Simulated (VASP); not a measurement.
# Ga: geometry relaxation (part 1 of 4)

The run: geometry relaxation of Ga (Cmce, 4 atoms in the cell). Method and program: Kohn-Sham DFT of a periodic cell, PBE, VASP PAW PBE potentials, recommended, no spin polarisation (VASP 6.6.1).

The structure derives from an entry of the Crystallography Open Database.

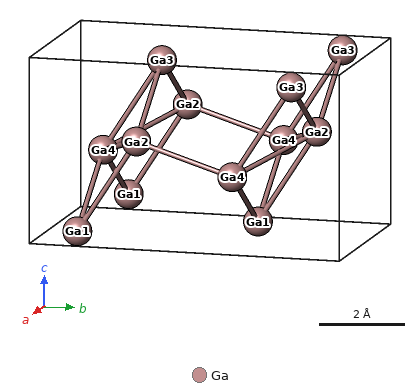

Figure 1. The starting structure (ball-and-stick view of the cell 2 times as large as that of the calculation, set on its symmetry axes, seen slightly off an axis; atoms are numbered from 1 in the order of the input). Near neighbours in the crystal (not all of them lie inside the picture): Ga has 7 Ga at 2.48 to 2.79 Å.

**INCAR**
```
ALGO = Normal
EDIFF = 1E-7
EDIFFG = -0.002
ENCUT = 200
GGA = PE
IBRION = 2
ISIF = 3
ISMEAR = 0
LASPH = True
LCHARG = False
LREAL = False
LWAVE = False
NELM = 60
NSW = 80
PREC = Accurate
SIGMA = 0.1
```

**KPOINTS**
```
k-points
0
Gamma
  12 12 10
```

**POSCAR**
```
Ga
1.0
    2.2615000000     -3.8305000000      0.0000000000
    2.2615000000      3.8305000000      0.0000000000
    0.0000000000      0.0000000000      4.5240000000
Ga
4
Direct
    0.8451000000      0.1549000000      0.0810000000
    0.6549000000      0.3451000000      0.5810000000
    0.1549000000      0.8451000000      0.9190000000
    0.3451000000      0.6549000000      0.4190000000
```

Machine: 1 thread of AMD EPYC (Zen 3), 64 GiB of memory available, shared host.

Command:
```bash
cat potpaw_PBE.64/Ga_d/POTCAR > POTCAR
mpirun -np 1 vasp_std > vasp.out
```

**OSZICAR**
```
N       E                     dE             d eps       ncg     rms          rms(c)
DAV:   1     0.238888229616E+03    0.23889E+03   -0.16156E+04 16638   0.157E+03
DAV:   2     0.865263935058E+01   -0.23024E+03   -0.22658E+03 17067   0.349E+02
DAV:   3    -0.989539442385E+01   -0.18548E+02   -0.18387E+02 18481   0.872E+01
DAV:   4    -0.101841783111E+02   -0.28878E+00   -0.28859E+00 17526   0.130E+01
DAV:   5    -0.101904229956E+02   -0.62447E-02   -0.62441E-02 18770   0.172E+00    0.335E+00
DAV:   6    -0.981486728990E+01    0.37556E+00   -0.10296E+00 19349   0.117E+01    0.141E+00
DAV:   7    -0.979115631142E+01    0.23711E-01   -0.18490E-01 21484   0.421E+00    0.433E-01
DAV:   8    -0.978940715317E+01    0.17492E-02   -0.24324E-02 16941   0.132E+00    0.486E-02
DAV:   9    -0.978951333362E+01   -0.10618E-03   -0.11867E-03 18608   0.319E-01    0.272E-02
DAV:  10    -0.978955759813E+01   -0.44265E-04   -0.20203E-04 17231   0.106E-01    0.827E-03
DAV:  11    -0.978955500486E+01    0.25933E-05   -0.22018E-05 18553   0.487E-02    0.332E-03
DAV:  12    -0.978955543748E+01   -0.43262E-06   -0.39318E-06 20728   0.112E-02    0.118E-03
DAV:  13    -0.978955543826E+01   -0.77853E-09   -0.24362E-07 14113   0.326E-03
   1 F= -.97895554E+01 E0= -.97874581E+01  d E =-.978956E+01
       N       E                     dE             d eps       ncg     rms          rms(c)
DAV:   1    -0.129529804341E+04   -0.12855E+04   -0.73050E+03 16980   0.736E+02    0.280E+02
DAV:   2    -0.144705183104E+03    0.11506E+04   -0.20949E+03 16988   0.106E+03    0.121E+02
DAV:   3     0.706748043068E+02    0.21538E+03   -0.30122E+02 21711   0.276E+02    0.467E+01
DAV:   4     0.106791422846E+03    0.36117E+02   -0.79636E+01 23143   0.107E+02    0.247E+00
DAV:   5     0.105456168379E+03   -0.13353E+01   -0.13206E+01 16616   0.323E+01    0.170E+00
DAV:   6     0.105281783516E+03   -0.17438E+00   -0.10045E+00 17949   0.272E+01    0.126E+00
DAV:   7     0.105399173505E+03    0.11739E+00   -0.31107E-01 18401   0.132E+01    0.422E-01
DAV:   8     0.105411137719E+03    0.11964E-01   -0.55569E-02 20831   0.587E+00    0.104E-01
DAV:   9     0.105409680524E+03   -0.14572E-02   -0.18076E-02 16931   0.185E+00    0.476E-02
DAV:  10     0.105409580419E+03   -0.10011E-03   -0.28103E-03 20753   0.688E-01    0.893E-03
DAV:  11     0.105409555055E+03   -0.25364E-04   -0.29178E-04 19507   0.200E-01    0.959E-03
DAV:  12     0.105409557597E+03    0.25425E-05   -0.41105E-05 18256   0.116E-01    0.184E-03
DAV:  13     0.105409555842E+03   -0.17559E-05   -0.74835E-06 24725   0.262E-02    0.153E-03
DAV:  14     0.105409556249E+03    0.40779E-06   -0.91859E-07 17126   0.152E-02    0.661E-04
DAV:  15     0.105409556489E+03    0.23924E-06   -0.89784E-08 10423   0.732E-03    0.150E-04
DAV:  16     0.105409556473E+03   -0.15349E-07   -0.37406E-08  9559   0.296E-03
   2 F= 0.10540956E+03 E0= 0.10541063E+03  d E =0.115199E+03
       N       E                     dE             d eps       ncg     rms          rms(c)
DAV:   1    -0.473595668942E+03   -0.57901E+03   -0.21297E+04 16381   0.254E+03    0.117E+02
DAV:   2    -0.226558274033E+03    0.24704E+03   -0.18613E+03 17696   0.278E+02    0.673E+01
DAV:   3    -0.314263319566E+02    0.19513E+03   -0.65555E+02 19457   0.228E+02    0.166E+01
DAV:   4    -0.153441399470E+02    0.16082E+02   -0.14099E+02 18467   0.218E+02    0.721E+00
DAV:   5    -0.130590311284E+02    0.22851E+01   -0.13223E+01 19896   0.374E+01    0.242E+00
DAV:   6    -0.128800133765E+02    0.17902E+00   -0.47188E+00 17518   0.292E+01    0.119E+00
DAV:   7    -0.128099263048E+02    0.70087E-01   -0.24597E-01 18179   0.593E+00    0.500E-01
DAV:   8    -0.127927906655E+02    0.17136E-01   -0.55295E-02 22189   0.275E+00    0.175E-01
DAV:   9    -0.127914789925E+02    0.13117E-02   -0.10699E-02 20250   0.101E+00    0.239E-02
DAV:  10    -0.127916246940E+02   -0.14570E-03   -0.14083E-03 17903   0.286E-01    0.847E-03
DAV:  11    -0.127916311460E+02   -0.64519E-05   -0.70035E-05 22837   0.689E-02    0.422E-03
DAV:  12    -0.127916303027E+02    0.84325E-06   -0.10508E-05 18040   0.400E-02    0.137E-03
DAV:  13    -0.127916305400E+02   -0.23728E-06   -0.77893E-07 16886   0.692E-03    0.975E-04
DAV:  14    -0.127916305545E+02   -0.14554E-07   -0.33168E-08 10133   0.155E-03
   3 F= -.12791631E+02 E0= -.12789885E+02  d E =-.300208E+01
       N       E                     dE             d eps       ncg     rms          rms(c)
DAV:   1    -0.128609702186E+02   -0.69340E-01   -0.66265E-01 16332   0.103E+01    0.131E+00
DAV:   2    -0.128225236821E+02    0.38447E-01   -0.72000E-02 19076   0.357E+00    0.593E-01
DAV:   3    -0.128127731887E+02    0.97505E-02   -0.11796E-02 18446   0.140E+00    0.119E-01
DAV:   4    -0.128117225435E+02    0.10506E-02   -0.19155E-03 18737   0.491E-01    0.879E-03
DAV:   5    -0.128117225714E+02   -0.27925E-07   -0.58782E-05 17682   0.625E-02    0.476E-03
DAV:   6    -0.128117218947E+02    0.67670E-06   -0.45998E-06 20264   0.148E-02    0.234E-03
DAV:   7    -0.128117210491E+02    0.84559E-06   -0.88206E-07 19231   0.110E-02    0.447E-04
DAV:   8    -0.128117211527E+02   -0.10358E-06   -0.96689E-08 10930   0.236E-03    0.168E-04
DAV:   9    -0.128117212116E+02   -0.58939E-07   -0.22395E-08  8740   0.164E-03
   4 F= -.12811721E+02 E0= -.12809991E+02  d E =-.302217E+01
       N       E                     dE             d eps       ncg     rms          rms(c)
DAV:   1    -0.129334842830E+02   -0.12176E+00   -0.14757E+00 16332   0.155E+01    0.197E+00
DAV:   2    -0.128465881252E+02    0.86896E-01   -0.16450E-01 19097   0.552E+00    0.887E-01
DAV:   3    -0.128248406982E+02    0.21747E-01   -0.25427E-02 18516   0.208E+00    0.184E-01
DAV:   4    -0.128224484196E+02    0.23923E-02   -0.42676E-03 18929   0.726E-01    0.131E-02
DAV:   5    -0.128224500829E+02   -0.16633E-05   -0.10817E-04 17734   0.832E-02    0.728E-03
DAV:   6    -0.128224490746E+02    0.10083E-05   -0.87200E-06 19870   0.206E-02    0.312E-03
DAV:   7    -0.128224479375E+02    0.11372E-05   -0.14547E-06 19331   0.140E-02    0.600E-04
DAV:   8    -0.128224480929E+02   -0.15549E-06   -0.19843E-07 12552   0.310E-03    0.224E-04
DAV:   9    -0.128224481680E+02   -0.75088E-07   -0.30519E-08  8999   0.202E-03
   5 F= -.12822448E+02 E0= -.12820754E+02  d E =-.303289E+01
       N       E                     dE             d eps       ncg     rms          rms(c)
DAV:   1    -0.128322921791E+02   -0.98441E-02   -0.14502E-01 16325   0.497E+00    0.608E-01
DAV:   2    -0.128239532190E+02    0.83390E-02   -0.15135E-02 19125   0.163E+00    0.278E-01
DAV:   3    -0.128217965724E+02    0.21566E-02   -0.27545E-03 18446   0.683E-01    0.531E-02
DAV:   4    -0.128215616869E+02    0.23489E-03   -0.44881E-04 18106   0.248E-01    0.437E-03
DAV:   5    -0.128215622279E+02   -0.54102E-06   -0.21943E-05 17636   0.412E-02    0.220E-03
DAV:   6    -0.128215629109E+02   -0.68299E-06   -0.16535E-06 19684   0.870E-03    0.152E-03
DAV:   7    -0.128215633655E+02   -0.45465E-06   -0.45502E-07 17086   0.832E-03    0.322E-04
DAV:   8    -0.128215632912E+02    0.74371E-07   -0.42095E-08  9118   0.196E-03
   6 F= -.12821563E+02 E0= -.12819856E+02  d E =-.303201E+01
       N       E                     dE             d eps       ncg     rms          rms(c)
DAV:   1    -0.128892828426E+02   -0.67719E-01   -0.13830E+00 18650   0.834E+00    0.152E+00
DAV:   2    -0.128443629440E+02    0.44920E-01   -0.70198E-02 16942   0.371E+00    0.913E-01
DAV:   3    -0.128221919476E+02    0.22171E-01   -0.55792E-02 23389   0.263E+00    0.104E-01
DAV:   4    -0.128227681086E+02   -0.57616E-03   -0.12944E-02 16640   0.115E+00    0.753E-02
DAV:   5    -0.128227109345E+02    0.57174E-04   -0.65744E-04 19445   0.273E-01    0.141E-02
DAV:   6    -0.128227194398E+02   -0.85053E-05   -0.80812E-05 17343   0.677E-02    0.764E-03
DAV:   7    -0.128227183203E+02    0.11195E-05   -0.55317E-06 22417   0.240E-02    0.208E-03
DAV:   8    -0.128227183602E+02   -0.39832E-07   -0.93563E-07 16990   0.743E-03
   7 F= -.12822718E+02 E0= -.12821099E+02  d E =-.115507E-02
       N       E                     dE             d eps       ncg     rms          rms(c)
DAV:   1    -0.128399527860E+02   -0.17234E-01   -0.29429E-01 18642   0.386E+00    0.701E-01
DAV:   2    -0.128304119999E+02    0.95408E-02   -0.15313E-02 16977   0.180E+00    0.421E-01
DAV:   3    -0.128257067593E+02    0.47052E-02   -0.11770E-02 23311   0.122E+00    0.484E-02
DAV:   4    -0.128258343743E+02   -0.12762E-03   -0.26976E-03 16682   0.516E-01    0.356E-02
DAV:   5    -0.128258171735E+02    0.17201E-04   -0.19781E-04 20084   0.114E-01    0.101E-02
DAV:   6    -0.128258174682E+02   -0.29470E-06   -0.19649E-05 18162   0.381E-02    0.367E-03
DAV:   7    -0.128258174737E+02   -0.55115E-08   -0.25351E-06 18542   0.207E-02    0.978E-04
DAV:   8    -0.128258174862E+02   -0.12493E-07   -0.32576E-07 13204   0.409E-03
   8 F= -.12825817E+02 E0= -.12824177E+02  d E =-.425420E-02
       N       E                     dE             d eps       ncg     rms          rms(c)
DAV:   1    -0.129081852861E+02   -0.82368E-01   -0.12858E+00 17004   0.140E+01    0.176E+00
DAV:   2    -0.128420740939E+02    0.66111E-01   -0.16671E-01 19174   0.545E+00    0.780E-01
DAV:   3    -0.128253728763E+02    0.16701E-01   -0.20229E-02 19150   0.178E+00    0.173E-01
DAV:   4    -0.128235625971E+02    0.18103E-02   -0.48557E-03 18716   0.705E-01    0.132E-02
DAV:   5    -0.128235784616E+02   -0.15864E-04   -0.25550E-04 21767   0.143E-01    0.734E-03
DAV:   6    -0.128235775753E+02    0.88632E-06   -0.10816E-05 20650   0.232E-02    0.412E-03
DAV:   7    -0.128235767418E+02    0.83344E-06   -0.76628E-07 16853   0.893E-03    0.379E-04
DAV:   8    -0.128235768284E+02   -0.86598E-07   -0.12093E-07 11531   0.333E-03
   9 F= -.12823577E+02 E0= -.12822001E+02  d E =0.224066E-02
       N       E                     dE             d eps       ncg     rms          rms(c)
DAV:   1    -0.128600389010E+02   -0.36462E-01   -0.51386E-01 17032   0.907E+00    0.109E+00
DAV:   2    -0.128345025741E+02    0.25536E-01   -0.63004E-02 19195   0.324E+00    0.491E-01
DAV:   3    -0.128278094354E+02    0.66931E-02   -0.86413E-03 19047   0.117E+00    0.101E-01
DAV:   4    -0.128271054768E+02    0.70396E-03   -0.19492E-03 18315   0.460E-01    0.948E-03
DAV:   5    -0.128271121307E+02   -0.66538E-05   -0.11071E-04 21441   0.976E-02    0.452E-03
DAV:   6    -0.128271132418E+02   -0.11111E-05   -0.57094E-06 20743   0.150E-02    0.264E-03
DAV:   7    -0.128271132612E+02   -0.19365E-07   -0.37455E-07 14661   0.632E-03
  10 F= -.12827113E+02 E0= -.12825491E+02  d E =-.129577E-02
       N       E                     dE             d eps       ncg     rms          rms(c)
DAV:   1    -0.128276184566E+02   -0.50521E-03   -0.88940E-02 18495   0.195E+00    0.108E-01
DAV:   2    -0.128275965009E+02    0.21956E-04   -0.23028E-03 19530   0.498E-01    0.592E-02
DAV:   3    -0.128275140596E+02    0.82441E-04   -0.19154E-04 22962   0.138E-01    0.107E-02
DAV:   4    -0.128275147263E+02   -0.66675E-06   -0.40692E-05 16829   0.516E-02    0.284E-03
DAV:   5    -0.128275146192E+02    0.10717E-06   -0.13972E-06 19567   0.109E-02    0.870E-04
DAV:   6    -0.128275146140E+02    0.51750E-08   -0.14861E-07 10204   0.458E-03
  11 F= -.12827515E+02 E0= -.12825897E+02  d E =-.401353E-03
       N       E                     dE             d eps       ncg     rms          rms(c)
DAV:   1    -0.128275439204E+02   -0.29301E-04   -0.68561E-03 18523   0.539E-01    0.301E-02
DAV:   2    -0.128275421723E+02    0.17481E-05   -0.17603E-04 19524   0.138E-01    0.165E-02
DAV:   3    -0.128275356598E+02    0.65125E-05   -0.14887E-05 22978   0.388E-02    0.291E-03
DAV:   4    -0.128275356544E+02    0.53460E-08   -0.31720E-06 16773   0.146E-02    0.795E-04
DAV:   5    -0.128275356198E+02    0.34632E-07   -0.88748E-08 10350   0.290E-03
  12 F= -.12827536E+02 E0= -.12825920E+02  d E =-.422359E-03
       N       E                     dE             d eps       ncg     rms          rms(c)
DAV:   1    -0.128280473703E+02   -0.51172E-03   -0.33307E-02 19328   0.121E+00    0.129E-01
DAV:   2    -0.128277894751E+02    0.25790E-03   -0.11654E-03 18227   0.428E-01    0.754E-02
DAV:   3    -0.128276467263E+02    0.14275E-03   -0.39300E-04 24847   0.199E-01    0.995E-03
DAV:   4    -0.128276520139E+02   -0.52876E-05   -0.85788E-05 16948   0.864E-02    0.671E-03
DAV:   5    -0.128276510787E+02    0.93522E-06   -0.66970E-06 19923   0.160E-02    0.222E-03
DAV:   6    -0.128276510150E+02    0.63663E-07   -0.75859E-07 15546   0.791E-03
  13 F= -.12827651E+02 E0= -.12826034E+02  d E =-.115395E-03
       N       E                     dE             d eps       ncg     rms          rms(c)
DAV:   1    -0.128276510359E+02    0.42783E-07   -0.14663E-06 17889   0.829E-03    0.909E-04
DAV:   2    -0.128276510094E+02    0.26486E-07   -0.45621E-08  8453   0.233E-03
  14 F= -.12827651E+02 E0= -.12826034E+02  d E =-.115390E-03
       N       E                     dE             d eps       ncg     rms          rms(c)
DAV:   1    -0.128279591034E+02   -0.30807E-03   -0.25303E-02 17663   0.125E+00    0.113E-01
DAV:   2    -0.128277833983E+02    0.17571E-03   -0.15949E-03 18656   0.477E-01    0.497E-02
DAV:   3    -0.128277259598E+02    0.57439E-04   -0.14684E-04 22909   0.104E-01    0.153E-02
DAV:   4    -0.128277192523E+02    0.67075E-05   -0.17563E-05 19983   0.316E-02    0.202E-03
DAV:   5    -0.128277192953E+02   -0.43039E-07   -0.12351E-06 17629   0.112E-02    0.109E-03
DAV:   6    -0.128277193101E+02   -0.14748E-07   -0.63174E-08  9770   0.288E-03
  15 F= -.12827719E+02 E0= -.12826103E+02  d E =-.683007E-04
       N       E                     dE             d eps       ncg     rms          rms(c)
DAV:   1    -0.128277347366E+02   -0.15441E-04   -0.13908E-03 17733   0.294E-01    0.264E-02
DAV:   2    -0.128277250875E+02    0.96490E-05   -0.87265E-05 18684   0.112E-01    0.116E-02
DAV:   3    -0.128277221241E+02    0.29635E-05   -0.80345E-06 22644   0.243E-02    0.357E-03
DAV:   4    -0.128277218939E+02    0.23019E-06   -0.98641E-07 19253   0.752E-03    0.478E-04
DAV:   5    -0.128277219155E+02   -0.21635E-07   -0.64173E-08  8852   0.258E-03
  16 F= -.12827722E+02 E0= -.12826106E+02  d E =-.709061E-04
       N       E                     dE             d eps       ncg     rms          rms(c)
DAV:   1    -0.128278147740E+02   -0.92880E-04   -0.90835E-03 18089   0.663E-01    0.494E-02
DAV:   2    -0.128277889852E+02    0.25789E-04   -0.32432E-04 18638   0.207E-01    0.251E-02
DAV:   3    -0.128277734684E+02    0.15517E-04   -0.42292E-05 23811   0.565E-02    0.619E-03
DAV:   4    -0.128277730276E+02    0.44075E-06   -0.66431E-06 16739   0.193E-02    0.191E-03
DAV:   5    -0.128277728863E+02    0.14129E-06   -0.35647E-07 15515   0.517E-03    0.568E-04
DAV:   6    -0.128277728785E+02    0.77816E-08   -0.45668E-08  8670   0.235E-03
  17 F= -.12827773E+02 E0= -.12826157E+02  d E =-.509630E-04
       N       E                     dE             d eps       ncg     rms          rms(c)
DAV:   1    -0.128279169359E+02   -0.14405E-03   -0.22305E-02 18068   0.104E+00    0.774E-02
DAV:   2    -0.128278537045E+02    0.63231E-04   -0.79912E-04 18619   0.325E-01    0.393E-02
DAV:   3    -0.128278159570E+02    0.37748E-04   -0.10360E-04 23803   0.884E-02    0.973E-03
DAV:   4    -0.128278149772E+02    0.97972E-06   -0.16244E-05 16732   0.302E-02    0.298E-03
DAV:   5    -0.128278146945E+02    0.28275E-06   -0.91459E-07 18962   0.816E-03    0.906E-04
DAV:   6    -0.128278146805E+02    0.13975E-07   -0.96297E-08  9300   0.343E-03
  18 F= -.12827815E+02 E0= -.12826198E+02  d E =-.927650E-04
       N       E                     dE             d eps       ncg     rms          rms(c)
DAV:   1    -0.128278320285E+02   -0.17334E-04   -0.29276E-03 18040   0.376E-01    0.280E-02
DAV:   2    -0.128278237017E+02    0.83268E-05   -0.10417E-04 18646   0.117E-01    0.143E-02
DAV:   3    -0.128278185931E+02    0.51086E-05   -0.13674E-05 23779   0.322E-02    0.350E-03
DAV:   4    -0.128278184199E+02    0.17322E-06   -0.21544E-06 16746   0.110E-02    0.108E-03
DAV:   5    -0.128278183577E+02    0.62239E-07   -0.10417E-07 10000   0.291E-03
  19 F= -.12827818E+02 E0= -.12826202E+02  d E =-.964421E-04
       N       E                     dE             d eps       ncg     rms          rms(c)
DAV:   1    -0.128278442587E+02   -0.25839E-04   -0.35296E-03 18453   0.376E-01    0.219E-02
DAV:   2    -0.128278437375E+02    0.52122E-06   -0.78685E-05 22194   0.881E-02    0.128E-02
DAV:   3    -0.128278398542E+02    0.38833E-05   -0.53697E-06 22430   0.324E-02    0.115E-03
DAV:   4    -0.128278400500E+02   -0.19582E-06   -0.20740E-06 16759   0.131E-02    0.735E-04
DAV:   5    -0.128278400503E+02   -0.27831E-09   -0.53157E-08  9447   0.168E-03
  20 F= -.12827840E+02 E0= -.12826230E+02  d E =-.216926E-04
       N       E                     dE             d eps       ncg     rms          rms(c)
DAV:   1    -0.128278606314E+02   -0.20581E-04   -0.74988E-03 18446   0.548E-01    0.319E-02
DAV:   2    -0.128278595242E+02    0.11073E-05   -0.16593E-04 22223   0.128E-01    0.187E-02
DAV:   3    -0.128278513194E+02    0.82048E-05   -0.11323E-05 22645   0.471E-02    0.167E-03
DAV:   4    -0.128278517247E+02   -0.40533E-06   -0.43520E-06 16731   0.190E-02    0.107E-03
DAV:   5    -0.128278517242E+02    0.50568E-09   -0.11412E-07 11421   0.243E-03
  21 F= -.12827852E+02 E0= -.12826251E+02  d E =-.333665E-04
       N       E                     dE             d eps       ncg     rms          rms(c)
DAV:   1    -0.128278830128E+02   -0.31288E-04   -0.55167E-04 19524   0.258E-01    0.345E-02
DAV:   2    -0.128278600076E+02    0.23005E-04   -0.76827E-05 19216   0.116E-01    0.166E-02
DAV:   3    -0.128278529723E+02    0.70352E-05   -0.89647E-06 20475   0.353E-02    0.403E-03
DAV:   4    -0.128278527404E+02    0.23196E-06   -0.29913E-06 16532   0.145E-02    0.102E-03
DAV:   5    -0.128278527470E+02   -0.66193E-08   -0.23453E-07 11857   0.492E-03
  22 F= -.12827853E+02 E0= -.12826255E+02  d E =-.102280E-05
       N       E                     dE             d eps       ncg     rms          rms(c)
DAV:   1    -0.128278575102E+02   -0.47699E-05   -0.69265E-05 19538   0.910E-02    0.124E-02
DAV:   2    -0.128278545616E+02    0.29486E-05   -0.99286E-06 19230   0.419E-02    0.596E-03
DAV:   3    -0.128278534881E+02    0.10735E-05   -0.11084E-06 19945   0.125E-02    0.146E-03
DAV:   4    -0.128278533487E+02    0.13938E-06   -0.36628E-07 13414   0.518E-03    0.346E-04
DAV:   5    -0.128278533404E+02    0.83000E-08   -0.37742E-08  8173   0.212E-03
  23 F= -.12827853E+02 E0= -.12826255E+02  d E =-.161624E-05
```

The PBE cell relaxation behind this (4 atoms in its input) needed 30 min (wall time) on one MPI rank of AMD EPYC 7R13 (Zen 3). The machine was shared with other jobs, which can slow a run.
